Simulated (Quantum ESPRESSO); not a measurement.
# SrC₂: crystal structure

SrC₂ (space group I4/mmm, No. 139), with a = 3.992 Å and c = 6.683 Å. The picture shows the structure after relaxing cell and atoms with LDA in Quantum ESPRESSO.

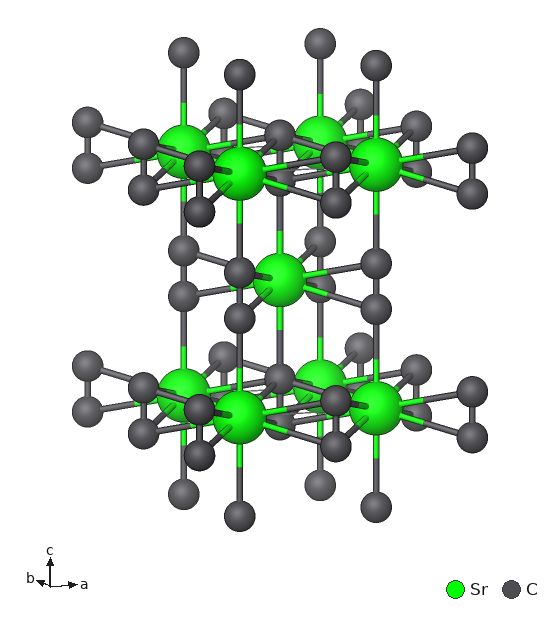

Atoms beyond the cell are drawn where they complete the neighbours of those inside.

## Exercises

1. How many C atoms surround each Sr, and how far away?
2. And seen from C: to which atoms is it bound?

## Answers

1. Ten C, two at 2.71 Å and eight at 2.89 Å.
2. To one C and five Sr.

Cost of the run (Quantum ESPRESSO's pw.x, cell relaxation, LDA, SrC2, 3 atoms, k-mesh 6×6×6, cutoff 1115.7 eV): 1.9 min of wall time on 4 MPI ranks of Arm Neoverse V1, shared host.

[This study's Quantum ESPRESSO runs used version 7.5.]
